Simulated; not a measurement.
## SnBr2 (model structure): convergence and level of theory in optics

How far do the settings move the optical read-outs of SnBr2 (model structure)? The structure is a model built here, which may or may not match a known phase.

Main program and level: unnamed code; DFT, PBE, plane-wave PAW, default files, scalar-relativistic, independent-particle optical response without local fields.

**1. Set-up**

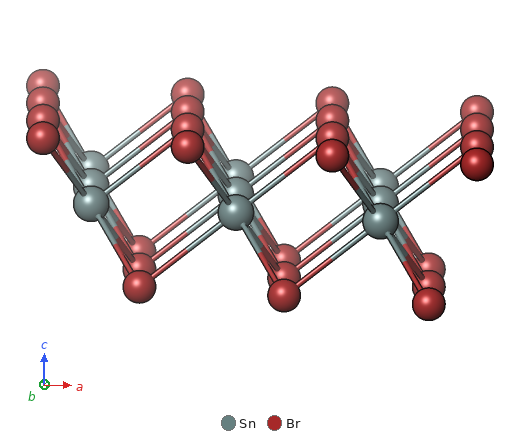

Start, viewed nearly edge on; tin teal, bromine red. 3×3×1 cells are drawn. Bonds to atoms that aren't drawn are left out. Some periodic images of atoms are drawn too.

The cell holds 3 atoms: 1 Sn and 2 Br. Cell: a = 3.458 Å, b = 3.458 Å, c = 29.985 Å, α = 90.0°, β = 90.0°, γ = 120.0°. All Ti replaced by Sn in a single layer of TiBr2. Vacuum lies along c. The height across the vacuum is the one that the program set for its solve, not the one typed.

**2. Relaxation**

Spectra hang on bond lengths, so the cell is first brought to its minimum.

This step: DFT, PBE, plane-wave PAW, default files, scalar-relativistic, relaxation.

input.yaml

```yaml
crystal:
  lattice:
    - [3.45752975, 0.0, 0.0]
    - [-1.72876488, 2.9943086, 0.0]
    - [0.0, 0.0, 19.246]
  atoms:
    - { symbol: Sn, position: [0.33333333, 0.66666667, 0.5] }
    - { symbol: Br, position: [0.0, 0.0, 0.58034465] }
    - { symbol: Br, position: [0.66666667, 0.33333333, 0.41965535] }
  periodic: [true, true, false]
kpoints:
  mp_grid: { grid: [9, 9, 1] }
scf:
  occupations: { method: fermi_dirac, width: 0.05 }
hamiltonian:
  xc: pbe
  pseudopotentials: { kind: paw }
output:
  forces: true
  stress: true
relax:
  f_tol: 0.02
  max_steps: 50
  cell: {}
```

Started as:

```
> dft run input.yaml --threads 4 --pin off --max-ram 8192MiB --backend cpu --events-out ev --progress --plain --runs-dir out
```

Numbers of over 12 decimals in the logs are rounded to 6 here.

The log of the run:

```text
[...]
F+E_penalty+E_count = -11592.91443342 eV   max|allowed force component| = 1.363e-2 eV/Å   (the final SCF, on the basis selected at the relaxed cell)
  cell:  # Å, volume = 497.1066 Å³
    - [4.375277, 3.6529944998319363e-9, 0]
    - [-2.187639, 3.789101, 0]
    - [0, 0, 29.9852525356]
  atoms:
    - { symbol: Sn, position: [0.333333, 0.666667, 0.320924] }
    - { symbol: Br, position: [-2.365535489909231e-18, 0, 0.376749] }
    - { symbol: Br, position: [0.666667, 0.333333, 0.265100] }
[key lines of the parts left out:]
SCF converged after 6 iterations
Free energy (F): -11592.914433 eV
Fermi energy:    -5.360045 eV
P = ½ c Tr σ = 0.0442 N/m
```

Wall time 12 s (4 threads of Intel Xeon 6975P-C (Granite Rapids), shared host); peak memory 0.76 GiB; 38 s of CPU time.

With the open boundary the program solves in a cell lengthened to 30.0 Å along the normal; volumes below are of that cell.

Relaxation path:

| step | energy less that of the first step (eV) | largest force component (eV/Å) | volume (Å³) |
| --- | --- | --- | --- |
| 1 | 0.0000 | 6.1747 | 310.43 |
| 2 | -2.3970 | 3.4250 | 320.46 |
| 3 | -3.9442 | 0.9821 | 351.52 |
| 4 | -4.3915 | 0.3125 | 384.52 |
| 5 | -4.6112 | 0.0173 | 418.94 |
| 6 | -4.6923 | 0.0782 | 454.86 |
| 7 | -4.6943 | 0.0472 | 459.94 |
| 8 | -4.6949 | 0.0006 | 459.80 |
| 9* | -4.7642 | 0.0015 | 459.80 |
| 10 | -4.7912 | 0.0076 | 477.66 |
| 11 | -4.8026 | 0.0134 | 497.11 |
| 12* | -4.8033 | 0.0136 | 497.11 |

Relaxation steps marked * repeat the geometry before them on a plane-wave basis chosen anew for their cell, so energy and pressure can jump there.

The run keeps the 12 symmetry operations that it works with, so distortions that break them were not tested.

| cell as run | before | after | change |
| --- | --- | --- | --- |
| a (Å) | 3.458 | 4.375 | +26.5 % |
| b (Å) | 3.458 | 4.375 | +26.5 % |

The atoms that moved most (Å, along periodic axes as changes of fractional coordinates times the final cell, across vacuum about the mean position):

| atom | dx | dy | dz | length |
| --- | --- | --- | --- | --- |
| Br2 | 0.000 | 0.000 | 0.128 | 0.128 |
| Br3 | 0.000 | 0.000 | -0.128 | 0.128 |

The relaxed structure:

```xyz
3
Lattice="4.3753 0.0000 0.0000 -2.1876 3.7891 0.0000 0.0000 0.0000 29.9853" Properties=species:S:1:pos:R:3
Sn    0.0000    2.5261    9.6230
Br    0.0000    0.0000   11.2969
Br    2.1876    1.2630    7.9491
```

The relaxation ends with a largest force component of 0.014 eV/Å.

**3. Spectrum**

With the density converged, the vertical transitions are summed over the zone.

This step: DFT, PBE, plane-wave PAW, default files, scalar-relativistic, independent-particle optical response without local fields.

input.yaml

```yaml
crystal:
  lattice:
    - [4.3752771818, 3.7e-09, 0.0]
    - [-2.187638594, 3.7891011862, 0.0]
    - [0.0, 0.0, 18.35]
  atoms:
    - { symbol: Sn, position: [0.3333333333, 0.6666666667, 0.5] }
    - { symbol: Br, position: [0.0, 0.0, 0.591221346] }
    - { symbol: Br, position: [0.6666666667, 0.3333333333, 0.408778654] }
kpoints:
  mp_grid: { grid: [7, 7, 1] }
scf:
  occupations: { method: fixed }
hamiltonian:
  xc: pbe
  pseudopotentials: { kind: paw }
output:
  optics:
    e_range: [0, 15]
    de: 0.05
    sigma: 0.1
    nscf_kmesh: { grid: [12, 12, 1] }
    bands: { spectra_wanted_up_to: 15 }
```

The log of the run:

```text
[...]
Crystal: 3 atoms, lattice volume = 304.213 Å³
Basis set: ecut = 420 eV, 6007 PW (Γ)
Bands: 18, of which v1, the nominal top of the filled ones, is band 14 counted from 1 (13 counted from 0)
[...]
k-points: 8 of 49
[...]
SCF 1 converged in 9 iterations: F = -11592.914527 eV  dr2 = 9.15e-12
[...]
SCF converged after 9 iterations
Free energy (F): -11592.914527 eV
[...]
Fermi energy:    -3.206725 eV
[...]
(head of the table of spectra)
# eps_inf(xx yy zz) = 2.784305 2.784305 2.527620
# eps_inf_bands = all
# eps_inf_summed_bands(xx yy zz) = 2.762003 2.762003 2.505303
# eps_inf_completed(xx yy zz) = 2.784305 2.784305 2.527620
# k_sum = mesh_cells
# eps2_relative_error = 0.0011
# eps_inf_relative_error = 0.0040
# f_sum_n_eff(xx yy zz) = 18.930589 18.930589 18.914733 of n_electrons = 28.000000
# f_sum_n_eff_momentum_only(xx yy zz) = 17.226475 17.226475 17.246805
# n_bands = 69
# n_bands_set_by = photon_energy
# valid_up_to_ev = 20.458126
# evaluated_top_ev = 43.500000
# all_electron_strengths = true
# band_completion = completed
# lanczos_steps = 7
# wanted_up_to_ev = 15.000000
# change_inside_cells = 0.0013 (estimated)
```

The job ended after 12 s (4 threads; peak memory 1.3 GiB; 44 s of CPU time).

Read-outs, printed or worked out from the files:

| Item | Value |
| --- | --- |
| static polarisability along x | 2.606 Å |
| onset (0.5 % absorbance, or the direct gap if higher) | 2.909 eV |
| strongest absorbance peak | 4.498 eV |
| peak absorbance | 21.41 % |
| least direct gap on the mesh | 2.711 eV |
| bands summed | 69 |
| spectra valid up to | 20.46 eV |
| program's estimate of the k-sum error in Im epsilon | 0.11 % |
| electrons in the f-sum | 18.93 |

The absorbance of the free sheet, E ∥ x or y has structure finer than the step of the table below, so its rows give means over 1 eV, whole bins alone (the curve runs from 0 to 15 eV). Peaks (eV: height): 4.5: 21.4, 5.6: 12.6, 8.7: 12.3.

Table of absorbance of the free sheet, E ∥ x or y by photon energy; means over each step:

| photon energy (eV) | absorbance of the free sheet, E ∥ x or y (%) |
| --- | --- |
| 2 | 0 |
| 3 | 1.40 |
| 4 | 14.2 |
| 5 | 12.2 |
| 6 | 7.09 |
| 7 | 3.40 |
| 8 | 3.46 |
| 9 | 10.3 |
| 10 | 7.78 |
| 11 | 5.45 |
| 12 | 5.62 |
| 13 | 4.43 |
| 14 | 4.13 |

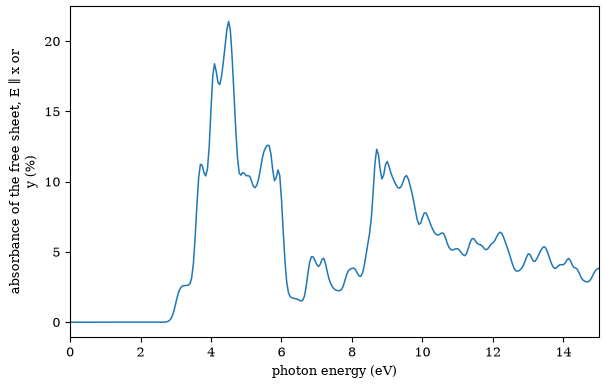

Absorbance of the free sheet, E ∥ x or y against photon energy.

**4. Coarser mesh, 6×6×1**

The spectrum is a sum over the zone, so the mesh is the first thing to converge.

input.yaml: that of step 3 with these lines changed.

```diff
@@ -21,3 +21,3 @@
     sigma: 0.1
-    nscf_kmesh: { grid: [12, 12, 1] }
+    nscf_kmesh: { grid: [6, 6, 1] }
     bands: { spectra_wanted_up_to: 15 }
```

The log of the run:

```text
[...]
Crystal: 3 atoms, lattice volume = 304.213 Å³
Basis set: ecut = 420 eV, 6007 PW (Γ)
Bands: 18, of which v1, the nominal top of the filled ones, is band 14 counted from 1 (13 counted from 0)
[...]
k-points: 8 of 49
[...]
SCF 1 converged in 9 iterations: F = -11592.914527 eV  dr2 = 9.15e-12
[...]
SCF converged after 9 iterations
Free energy (F): -11592.914527 eV
[...]
Fermi energy:    -3.206725 eV
[...]
(head of the table of spectra)
# eps_inf(xx yy zz) = 2.783861 2.783861 2.527537
# eps_inf_bands = all
# eps_inf_summed_bands(xx yy zz) = 2.761712 2.761712 2.505211
# eps_inf_completed(xx yy zz) = 2.783861 2.783861 2.527537
# k_sum = mesh_cells
# eps2_relative_error = 0.0015
# eps_inf_relative_error = 0.0041
# f_sum_n_eff(xx yy zz) = 18.935063 18.935063 18.917232 of n_electrons = 28.000000
# f_sum_n_eff_momentum_only(xx yy zz) = 17.225633 17.225633 17.246781
# n_bands = 69
# n_bands_set_by = photon_energy
# valid_up_to_ev = 20.456747
# evaluated_top_ev = 43.600000
# all_electron_strengths = true
# band_completion = completed
# lanczos_steps = 8
# wanted_up_to_ev = 15.000000
# change_inside_cells = 0.0025 (estimated)
```

Run time: 5.8 s. Hardware: 4 threads; peak memory 0.96 GiB.

This step gave:

* static polarisability along x: 2.605 Å
* peak absorbance: 21.42 %
* program's estimate of the k-sum error in Im epsilon: 0.15 %
* electrons in the f-sum: 18.94

The absorbance of the free sheet has structure finer than the step of the table below, so its rows give means over 1 eV, whole bins alone (the curve runs from 0 to 15 eV). Peaks (eV: height): base run 4.5: 21.4, 5.6: 12.6, 8.7: 12.3; coarser mesh, 6×6×1 4.5: 21.4, 5.6: 12.6, 8.7: 12.3.

The runs together. Absorbance of the free sheet against photon energy; means over each step:

| photon energy (eV) | base run (%) | coarser mesh, 6×6×1 (%) |
| --- | --- | --- |
| 2 | 0 | 0 |
| 3 | 1.40 | 1.40 |
| 4 | 14.2 | 14.2 |
| 5 | 12.2 | 12.2 |
| 6 | 7.09 | 7.09 |
| 7 | 3.40 | 3.40 |
| 8 | 3.46 | 3.46 |
| 9 | 10.3 | 10.3 |
| 10 | 7.78 | 7.78 |
| 11 | 5.45 | 5.45 |
| 12 | 5.62 | 5.62 |
| 13 | 4.43 | 4.43 |
| 14 | 4.13 | 4.13 |

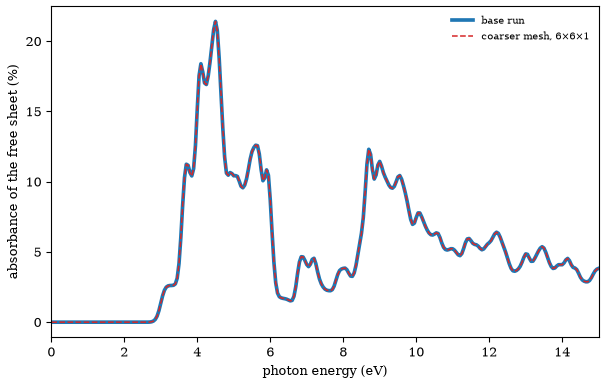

Absorbance of the free sheet against photon energy.

The static polarisability hardly moves (2.606 to 2.605 Å), the least direct gap stays at 2.71 eV, the onset stays at 2.91 eV and the strongest peak stays at 4.50 eV, in 49 % of the base run's time.

**5. A changed input**

In this try the input is made faulty on purpose, to show what that does.

input.yaml: that of step 4 with these lines changed.

```diff
@@ -6,3 +6,3 @@
   atoms:
-    - { symbol: Sn, position: [0.3333333333, 0.6666666667, 0.5] }
+    - { symbol: Sn, position: [0.3333333333, 0.6666666667, 0.5], spin: 2.0 }
     - { symbol: Br, position: [0.0, 0.0, 0.591221346] }
@@ -13,2 +13,3 @@
   occupations: { method: fixed }
+  max_iter: 75
 hamiltonian:
@@ -21,3 +22,3 @@
     sigma: 0.1
-    nscf_kmesh: { grid: [6, 6, 1] }
+    nscf_kmesh: { grid: [12, 12, 1] }
     bands: { spectra_wanted_up_to: 15 }
```

The log of the run:

```text
Error: inconsistent input (magnetization.spin_polarized): false but per-atom `spin:`, `per_species`, `initial_magnetization`, `magnetic_field`, or `spin_locking` is set
```

Elapsed: 0.02 s, on 4 threads; peak memory 0.037 GiB.

The run ended with an error.

The program's message: “Error: inconsistent input (magnetization.spin_polarized): false but per-atom `spin:`, `per_species`, `initial_magnetization`, `magnetic_field`, or `spin_locking` is set”

The change that led to it: crystal.atoms[0].spin = 2.0.

The cure is to go back to the base run's input.

**6. Settings drawn wide**

A run with unusual but legal settings.

input.yaml, the sections that differ from step 5:

```yaml
crystal:
  lattice:
    - [4.3752771818, 3.7e-09, 0.0]
    - [-2.187638594, 3.7891011862, 0.0]
    - [0.0, 0.0, 18.35]
  atoms:
    - { symbol: Sn, position: [0.3333333333, 0.6666666667, 0.5] }
    - { symbol: Br, position: [0.0, 0.0, 0.591221346] }
    - { symbol: Br, position: [0.6666666667, 0.3333333333, 0.408778654] }
kpoints:
  mp_grid: { grid: [4, 4, 1], shift: [0.5, 0.5, 0.0] }
scf:
  occupations: { method: fixed }
basis:
  xc_grid: 4
# hamiltonian, output: as in step 5
```

The log of the run:

```text
Warning: crystal.symmetry: narrowed to the stabiliser of the k-point mesh — unitary ops 12 → 4; excluded 8 operations that carry a point of the 4×4×1 mesh (shift [0.5, 0.5, 0]) off the mesh (the run samples exactly the mesh kpoints.mp_grid names, as under crystal.symmetry.detect: false, and its converged state has the mesh's symmetry, not the crystal's; ε∞, the Born charges and the force constants of a linear response (`dielectric:` by the response, `phonons.method: dfpt`) are averaged over those of the crystal's operations that the state keeps within a tolerance, where `mesh_tensors`, `unaveraged_element` or `gamma_mean_max_change_ev_ang2` stands beside them; [rest of the remark cut]
[...]
Crystal: 3 atoms, lattice volume = 304.213 Å³
Basis set: ecut = 420 eV, 6007 PW (Γ), exchange–correlation on 120×120×500 points (64 copies of the dense FFT grid, shifted against one another)
Bands: 18, of which v1, the nominal top of the filled ones, is band 14 counted from 1 (13 counted from 0)
Symmetry: 4 space group operations
k-points: 6 of 16
[...]
SCF iter   1: F=—  HF=-11592.915106 eV  |F-HF|=—  |Δ(HF+E_count)|=         —  Δρ=4.46e-4  dr2=1.64e-3  ethr=1.77e-3  ⟨swp⟩=5.3  Hψ=510  notcnv=0  defer=7
[...]
SCF iter   9: F=-11592.916263 eV  HF=-11592.916263 eV  |F-HF|=3.64e-12  |Δ(HF+E_count)|=   6.00e-9  Δρ=2.53e-8  dr2=4.31e-12  ethr=1.00e-12  ⟨swp⟩=6.8  Hψ=614  notcnv=0
SCF 1 converged in 9 iterations: F = -11592.916263 eV  dr2 = 4.31e-12
[...]
NSCF: frozen V_eff on 43 k-points
[...]
output.optics: what the bands over the 69 summed would add to eps1, eps2 and the energy-loss function is held between a lower and an upper bound (7 Lanczos steps). eps1, eps2 and their loss function (loss_summed_bands) are given on every row as the summed bands alone make them. Along an axis, on a row where the two bounds hold the loss function to about 1 % of the greater of itself and 0.5 % of |1/eps|, its cell (loss_completed) is given, with the completed eps1 and eps2 that it is formed of (a cell that is left empty reads nan in the table and null in the record). The two bounds hold it so along every axis on all 301 rows up to 15.000 eV. [rest of the remark cut]
SCF converged after 9 iterations
Free energy (F): -11592.916263 eV
[...]
Internal energy: -11592.916263 eV  (E = F + TS)
E sigma→0 (E₀):  -11592.916263 eV
Fermi energy:    -3.222110 eV
[...]
--- Band table (eV; the first three rows and the last of 6) ---
  k-point 0: bands = [... 10 lower, -4.8637, -4.6892, -4.5905, -3.2738, -0.0994, 0.2714, 0.8549, 3.3113]
  k-point 1: bands = [... 10 lower, -5.4386, -4.7182, -4.5932, -3.4093, 0.1781, 0.9815, 1.3005, 3.3998]
  k-point 2: bands = [... 10 lower, -5.1977, -4.7494, -4.5544, -3.2892, 0.1164, 0.7095, 1.1051, 3.6105]
  k-point 5: bands = [... 10 lower, -5.3673, -4.6227, -4.5901, -3.4927, -0.1273, 1.0597, 1.2053, 3.2555]
```

Run time: 25 s. Hardware: 4 threads; peak memory 1.6 GiB; 98 s of CPU time.

The run finished with changed settings (kpoints.mp_grid.grid = [4, 4, 1], basis.xc_grid = 4 and kpoints.mp_grid.shift = [0.5, 0.5, 0.0]); it serves as a test.

The static polarisability hardly moves (2.606 to 2.605 Å), the least direct gap stays at 2.71 eV, the onset stays at 2.91 eV and the strongest peak stays at 4.50 eV, at 2.1 times the base run's time.

The absorbance of the free sheet has structure finer than the step of the table below, so its rows give means over 1 eV, whole bins alone (the curve runs from 0 to 15 eV). Peaks (eV: height): sound run 4.5: 21.4, 5.6: 12.6, 8.7: 12.3; this run 4.5: 21.4, 5.6: 12.6, 8.7: 12.3.

The runs together. Absorbance of the free sheet against photon energy; means over each step:

| photon energy (eV) | sound run (%) | this run (%) |
| --- | --- | --- |
| 2 | 0 | 0 |
| 3 | 1.40 | 1.39 |
| 4 | 14.2 | 14.2 |
| 5 | 12.2 | 12.2 |
| 6 | 7.09 | 7.09 |
| 7 | 3.40 | 3.40 |
| 8 | 3.46 | 3.45 |
| 9 | 10.3 | 10.3 |
| 10 | 7.78 | 7.78 |
| 11 | 5.45 | 5.45 |
| 12 | 5.62 | 5.62 |
| 13 | 4.43 | 4.42 |
| 14 | 4.13 | 4.13 |

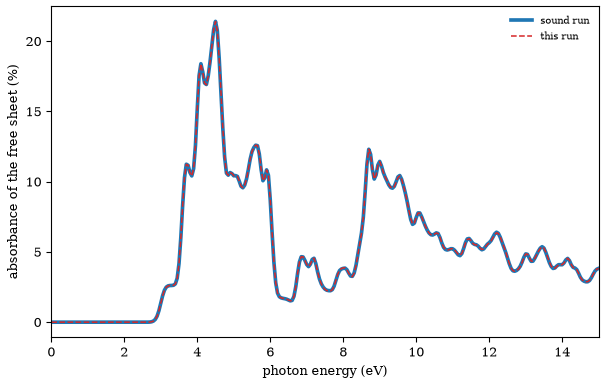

Absorbance of the free sheet, plotted against photon energy.

**7. Functional PBEsol**

The cell stays as it is, so only the potential changes with the functional.

This step: DFT, PBEsol, plane-wave PAW, default files, scalar-relativistic, independent-particle optical response without local fields.

input.yaml: that of step 6 with these lines changed.

```diff
@@ -10,3 +10,3 @@
 kpoints:
-  mp_grid: { grid: [4, 4, 1], shift: [0.5, 0.5, 0.0] }
+  mp_grid: { grid: [7, 7, 1] }
 scf:
@@ -14,3 +14,3 @@
 hamiltonian:
-  xc: pbe
+  xc: pbesol
   pseudopotentials: { kind: paw }
@@ -23,3 +23 @@
     bands: { spectra_wanted_up_to: 15 }
-basis:
-  xc_grid: 4
```

The log of the run:

```text
[...]
Crystal: 3 atoms, lattice volume = 304.213 Å³
Basis set: ecut = 420 eV, 6007 PW (Γ)
Bands: 18, of which v1, the nominal top of the filled ones, is band 14 counted from 1 (13 counted from 0)
[...]
k-points: 8 of 49
[...]
SCF 1 converged in 9 iterations: F = -11424.872097 eV  dr2 = 1.40e-12
[...]
SCF converged after 9 iterations
Free energy (F): -11424.872097 eV
[...]
Fermi energy:    -3.259554 eV
[...]
(head of the table of spectra)
# eps_inf(xx yy zz) = 2.831889 2.831889 2.557831
# eps_inf_bands = all
# eps_inf_summed_bands(xx yy zz) = 2.809640 2.809640 2.535620
# eps_inf_completed(xx yy zz) = 2.831889 2.831889 2.557831
# k_sum = mesh_cells
# eps2_relative_error = 0.0011
# eps_inf_relative_error = 0.0039
# f_sum_n_eff(xx yy zz) = 18.949795 18.949795 18.942133 of n_electrons = 28.000000
# f_sum_n_eff_momentum_only(xx yy zz) = 17.222682 17.222682 17.256880
# n_bands = 69
# n_bands_set_by = photon_energy
# valid_up_to_ev = 20.465318
# evaluated_top_ev = 43.400000
# all_electron_strengths = true
# band_completion = completed
# lanczos_steps = 8
# wanted_up_to_ev = 15.000000
# change_inside_cells = 0.0014 (estimated)
```

It took 13 s on 4 threads; peak memory 1.3 GiB.

Read-outs, printed or worked out from the files:

| Property | Result |
| --- | --- |
| static polarisability along x | 2.675 Å |
| onset (0.5 % absorbance, or the direct gap if higher) | 2.843 eV |
| strongest absorbance peak | 4.434 eV |
| peak absorbance | 21.77 % |
| least direct gap on the mesh | 2.627 eV |
| spectra valid up to | 20.47 eV |
| program's estimate of the k-sum error in Im epsilon | 0.11 % |
| electrons in the f-sum | 18.95 |

The absorbance of the free sheet has structure finer than the step of the table below, so its rows give means over 1 eV, whole bins alone (the curve runs from 0 to 15 eV). Peaks (eV: height): base run 4.5: 21.4, 5.6: 12.6, 8.7: 12.3; functional PBEsol 4.5: 21.7, 5.6: 12.5, 6.8: 5.37, 8.7: 13.0.

The runs together. Absorbance of the free sheet against photon energy; means over each step:

| photon energy (eV) | base run (%) | functional PBEsol (%) |
| --- | --- | --- |
| 2 | 0 | 0 |
| 3 | 1.40 | 1.69 |
| 4 | 14.2 | 15.2 |
| 5 | 12.2 | 11.6 |
| 6 | 7.09 | 6.56 |
| 7 | 3.40 | 3.62 |
| 8 | 3.46 | 3.83 |
| 9 | 10.3 | 10.4 |
| 10 | 7.78 | 7.43 |
| 11 | 5.45 | 5.32 |
| 12 | 5.62 | 5.50 |
| 13 | 4.43 | 4.34 |
| 14 | 4.13 | 4.06 |

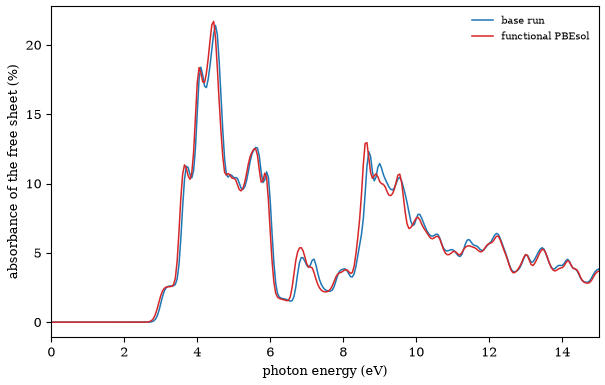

Absorbance of the free sheet against photon energy.

The static polarisability goes from 2.61 to 2.68 Å, the least direct gap goes from 2.71 to 2.63 eV, the onset goes from 2.91 to 2.84 eV and the strongest peak goes from 4.50 to 4.43 eV, at about the same cost.

(Part 1 of 2 ends here.)

[Logs are printed without paths, hosts, clocks, repeated set-up lines and the standing remarks that a program may print on its own settings, such as how far it seeks lower states.]

[Hosts, paths, dates, database ids (printed as entryN), source tags and the programs' standing remarks are cut or masked in the printed files.]
